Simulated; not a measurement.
# Run report: Zr3Hg, single-point calculation

System: Zr3Hg (Pm-3n, 8 atoms in the cell).
Method: DFT, PBE, plane waves, PAW, no spin polarisation.

The structure derives from an entry of the Crystallography Open Database.

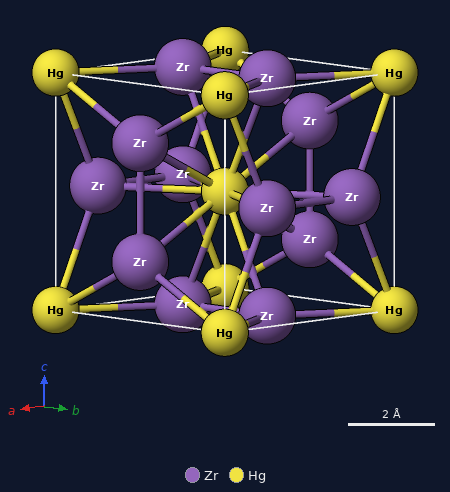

The structure (ball-and-stick view of the cell of the calculation, seen at an oblique angle). An atom can appear more than once, as a periodic image. Near neighbours in the periodic cell (some may lie outside the picture): Zr has 4 Hg at 3.13 Å and 2 Zr at 2.80 Å; Hg has 12 Zr at 3.13 Å.

**Summary**

- outcome: converged
- space group (tolerance 0.01 Å): Pm-3n (223)
- electrons treated: 112
- free energy: −52731.4653 eV
- Fermi energy: 15.179 eV
- gap on the k-point mesh: none (metallic)
- pressure: 0.00 GPa
- largest force (length of the vector): under 0.001 eV/Å
- hardware: 1 thread of AMD EPYC (Zen 5), 16 GiB of memory available, shared host
- wall time: 5.3 s
- peak memory: 0.7 GiB

**Notes**

Settings chosen away from the usual ones: basis.xc_grid set to 3. Spin–orbit coupling is left out, which matters for Hg.

**Input file**
```yaml
crystal:
  lattice:
    - [5.5960608484, 0.0, 0.0]
    - [0.0, 5.5960608484, 0.0]
    - [0.0, 0.0, 5.5960608484]
  atoms:
    - { symbol: Zr, position: [0.25, 0.0, 0.5] }
    - { symbol: Zr, position: [0.5, 0.75, 0.0] }
    - { symbol: Zr, position: [0.75, 0.0, 0.5] }
    - { symbol: Zr, position: [0.5, 0.25, 0.0] }
    - { symbol: Zr, position: [0.0, 0.5, 0.75] }
    - { symbol: Zr, position: [0.0, 0.5, 0.25] }
    - { symbol: Hg, position: [0.0, 0.0, 0.0] }
    - { symbol: Hg, position: [0.5, 0.5, 0.5] }
basis:
  ecutwfc: 420
  xc_grid: 3
kpoints:
  mp_grid: { grid: [8, 8, 8] }
hamiltonian:
  xc: pbe
scf:
  occupations: { method: gaussian, width: 0.1 }
output:
  forces: true
  eigenvalues: true
  stress: true
```

Command:
```bash
dft run input.yaml --threads 1 --pin off --max-ram 2560MiB --backend cpu --events-out ev --progress --plain --runs-dir out
```

**What the program printed**
```
Engine: dft, x86_64-unknown-linux-gnu
Pseudopotentials: kind: paw
Pseudopotential: Zr, paw, valence charge 12, recommended cutoff 420 eV (normal), Zr.paw
Pseudopotential: Hg, paw, valence charge 20, recommended cutoff 420 eV (normal), Hg.paw
Functional definition: PBE
  parameter kappa = 0.804
  parameter beta = 0.06672455060314922
  exchange = pbe_x(kappa = kappa, mu = beta*pi^2/3)
  correlation = pbe_c(beta = beta)
Crystal: 8 atoms, lattice volume = 175.246 Å³
Basis set: ecut = 420 eV, 3407 PW (Γ), exchange–correlation on 120×120×120 points (27 copies of the dense FFT grid, shifted against one another)
Bands: 68, of which v1, the nominal top of the filled ones, is band 56 counted from 1 (55 counted from 0)
Symmetry: 48 space group operations
Space group: Pm-3n (ITA 223), of the structure as read, at distance tolerance 5.6e-5 Å
k-points: 35 of 512
Non-local potential: Zr, projectors of the file, l = 0: 3, l = 1: 2, l = 2: 2, l = 3: 2
Non-local potential: Hg, projectors of the file, l = 0: 3, l = 1: 2, l = 2: 2, l = 3: 1
PAW form: soft (Blöchl's): semilocal exchange-correlation on the pseudo side does not see the compensation charge
PAW one-centre angular grid: Zr, 590 points (default); XC on 64 Gauss nodes
PAW one-centre angular grid: Hg, 590 points (default); XC on 64 Gauss nodes
Initial density: superposition of atomic densities (neutral atoms: chi_scale 0, normalization atom), corrected by the library's trained network
Initial wavefunctions: pseudopotential atomic-orbital guess
Functional: x = pbe(κ = 0.804, μ = 0.2195149727645171), c = pbe(β = 0.06672455060314922)
SCF iter   1: F=—  HF=-52731.463872 eV  |F-HF|=—  |Δ(HF+E_count)|=         —  Δρ=3.53e-3  dr2=1.67e-2  ethr=1.77e-3  ⟨swp⟩=4.3  Hψ=7551  notcnv=0  defer=1
preconditioner: auto → Kerker (q_TF=auto, 2.532 Å⁻¹)  [metal: Δε(μ)=0.013 eV  Ē_g=5.919 eV  σ=0.100 eV  W_gap=0.07  n_scr=56 (ndim 8)  ℏωp=19.4 eV  f_vac=0.000  D(μ)=6.53/eV (n_scr^D=56)]
SCF iter   2: F=—  HF=-52731.465231 eV  |F-HF|=—  |Δ(HF+E_count)|=   1.36e-3  Δρ=2.28e-3  dr2=7.44e-3  ethr=1.49e-5  ⟨swp⟩=1.9  Hψ=2901  notcnv=0  defer=7
SCF iter   3: F=—  HF=-52731.465252 eV  |F-HF|=—  |Δ(HF+E_count)|=   2.12e-5  Δρ=2.60e-4  dr2=7.51e-5  ethr=6.64e-6  ⟨swp⟩=2.1  Hψ=2690  notcnv=0  defer=7
SCF iter   4: F=—  HF=-52731.465255 eV  |F-HF|=—  |Δ(HF+E_count)|=   2.30e-6  Δρ=1.01e-4  dr2=1.20e-5  ethr=6.71e-8  ⟨swp⟩=2.5  Hψ=3647  notcnv=0  defer=7
SCF iter   5: F=—  HF=-52731.465256 eV  |F-HF|=—  |Δ(HF+E_count)|=   1.63e-6  Δρ=1.47e-5  dr2=4.71e-7  ethr=1.07e-8  ⟨swp⟩=2.0  Hψ=2792  notcnv=0  defer=7
SCF iter   6: F=-52731.465256 eV  HF=-52731.465256 eV  |F-HF|=1.84e-8  |Δ(HF+E_count)|=   1.04e-8  Δρ=5.16e-6  dr2=4.57e-8  ethr=8.93e-11  ⟨swp⟩=8.7  Hψ=8847  notcnv=0
SCF 1 converged in 6 iterations: F = -52731.465256 eV  dr2 = 4.57e-8
  greatest PAW one-centre occupation: 1.000 electrons in one spin orbital (limit 2), on the Hg atom at site 7 (counted from 0), in its partial waves of l = 0
SCF converged after 6 iterations
Free energy (F): -52731.465256 eV
Harris-Foulkes:  -52731.465256 eV  (|F-HF|=1.84e-8)
Internal energy: -52731.432623 eV  (E = F + TS)
E sigma→0 (E₀):  -52731.448940 eV
Entropy (-TS):   -0.032633 eV (-4.079 meV/atom)
Fermi energy:    15.179047 eV
--- Per-component energies (eV) ---
  E_band       = -1260.266259
  E_kinetic    = 3206.692333
  E_local      = -9038.930275  (includes V_loc(G=0)·N_el)
  E_nonlocal   = 619.772750
  E_hartree    = 3492.248286
  E_xc         = -1414.964937
  E_vxc        = -1676.171595  (∫ρ·V_xc dr)
  E_paw        = -37607.608173  (= ΣΔE_a)
  E_vpaw       = -1356.120371  (= ΣTr[D̂ρ^β])
  E_aug_tail   = 0.001986  (compensation charges beyond the density's cutoff)
  E_ewald      = -11988.644594
  E_smearing   = -0.032633  (= −TS)
  E_closure    = -0.000000  (closes the sum)
  Σ components = -52731.465256   (vs F -52731.465256, Δ=0.00e0)
--- Forces (eV/Å), atoms counted from 1 ---
  atom   1  Zr     0.00000000     0.00000000     0.00000000
  atom   2  Zr    -0.00000000     0.00000000     0.00000000
  atom   3  Zr     0.00000000    -0.00000000     0.00000000
  atom   4  Zr     0.00000000     0.00000000     0.00000000
  atom   5  Zr     0.00000000     0.00000000     0.00000000
  atom   6  Zr     0.00000000    -0.00000000     0.00000000
  atom   7  Hg     0.00000000    -0.00000000     0.00000000
  atom   8  Hg     0.00000000     0.00000000     0.00000000
  max |Σ_I F_I| component: 2.83e-17 eV/Å
--- Stress (GPa, compression-positive) ---
       -0.004279      -0.000000       0.000000
        0.000000      -0.004279       0.000000
        0.000000       0.000000      -0.004279
  P = ⅓ Tr σ = -0.0043 GPa (-0.043 kbar)
--- Band table (eV; the first three rows and the last of 35) ---
  k-point 0: bands = ["-100.1550", "-100.1550", "-48.5415", "-48.5415", "-48.5415", "-48.5415", "-48.5415", "-48.5415", "-33.4117", "-33.3497", "-33.3497", "-33.1614", "-33.1614", "-33.1614", "-12.1445", "-12.1445", "-12.0053", "-11.6229", "-11.6229", "-11.6229", "-11.3003", "-11.3003", "-11.3003", "-11.2780", "-11.2780", "-11.2780", "-11.1974", "-11.1974", "-11.1974", "-10.5324", "-10.5324", "-10.5324", "7.8494", "7.8494", "7.9638", "7.9750", "7.9750", "7.9750", "7.9864", "7.9864", "8.0979", "8.0979", "8.0979", "9.8039", "13.0609", "13.0609", "13.0609", "13.6546", "13.6546", "13.6955", "13.6955", "13.6955", "13.9188", "14.3070", "14.3070", "14.3070", "14.6664", "15.8197", "15.8197", "15.8197", "15.9721", "15.9721", "18.4006", "18.4006", "18.4006", "18.4521", "19.3229", "19.3229"]
  k-point 1: bands = ["-100.1550", "-100.1550", "-48.5415", "-48.5415", "-48.5415", "-48.5415", "-48.5415", "-48.5415", "-33.4077", "-33.3515", "-33.3444", "-33.1694", "-33.1614", "-33.1614", "-12.1425", "-12.1161", "-11.9857", "-11.6214", "-11.6214", "-11.6073", "-11.3206", "-11.3206", "-11.2965", "-11.2904", "-11.2545", "-11.2545", "-11.2019", "-11.2019", "-11.2014", "-10.5979", "-10.5326", "-10.5326", "7.8468", "7.8624", "7.9703", "7.9703", "7.9762", "7.9782", "7.9858", "8.0581", "8.0870", "8.0870", "8.0915", "9.7665", "13.1104", "13.1104", "13.1587", "13.2214", "13.5225", "13.7372", "13.7372", "13.9311", "14.1450", "14.2988", "14.2988", "14.3071", "14.7259", "15.8032", "15.8561", "15.8561", "15.9930", "16.0170", "18.3724", "18.3724", "18.3984", "18.6800", "19.1309", "19.1808"]
  k-point 2: bands = ["-100.1550", "-100.1550", "-48.5415", "-48.5415", "-48.5415", "-48.5415", "-48.5415", "-48.5415", "-33.3977", "-33.3565", "-33.3277", "-33.1919", "-33.1614", "-33.1614", "-12.1366", "-12.0930", "-11.8678", "-11.6180", "-11.6180", "-11.5650", "-11.3403", "-11.3403", "-11.3257", "-11.2854", "-11.2285", "-11.2285", "-11.2126", "-11.2112", "-11.2112", "-10.7811", "-10.5329", "-10.5329", "7.8437", "7.8932", "7.9490", "7.9542", "7.9542", "7.9834", "7.9881", "8.0666", "8.0666", "8.0743", "8.3254", "9.6559", "12.7207", "12.8696", "13.2360", "13.2360", "13.7699", "13.7699", "13.8271", "14.3036", "14.3145", "14.4010", "14.4010", "14.4262", "14.8930", "15.7407", "15.8609", "15.8609", "15.9991", "16.0720", "18.2131", "18.3203", "18.3203", "18.8324", "18.9249", "19.0807"]
  k-point 34: bands = ["-100.1550", "-100.1550", "-48.5415", "-48.5415", "-48.5415", "-48.5415", "-48.5415", "-48.5415", "-33.2672", "-33.2672", "-33.2672", "-33.2672", "-33.2672", "-33.2672", "-11.5624", "-11.5624", "-11.4532", "-11.4532", "-11.4532", "-11.4532", "-11.4532", "-11.4532", "-11.2502", "-11.2502", "-11.2502", "-11.2502", "-11.2482", "-11.2482", "-11.2482", "-11.2482", "-11.2482", "-11.2482", "7.9142", "7.9142", "7.9142", "7.9142", "7.9142", "7.9142", "7.9346", "7.9346", "7.9346", "7.9346", "9.9220", "9.9220", "13.2043", "13.2043", "13.2043", "13.2043", "13.2043", "13.2043", "14.8638", "14.8638", "14.8638", "14.8638", "14.8638", "14.8638", "16.4331", "16.4331", "16.4331", "16.4331", "16.4331", "16.4331", "16.7174", "16.7174", "16.7174", "16.7174", "18.5432", "18.5432"]
```

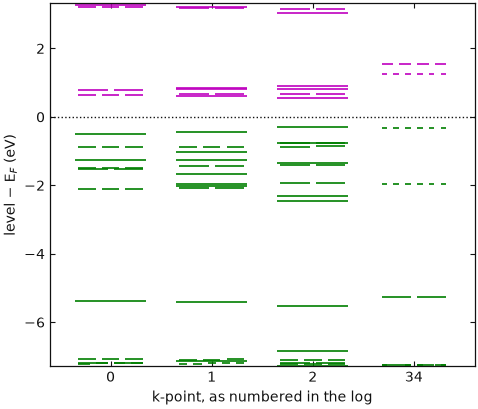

Kohn–Sham levels near the Fermi level (dotted) at the few k-points that the log prints; levels within 0.02 eV of each other stand side by side. The system is metallic on the full mesh.
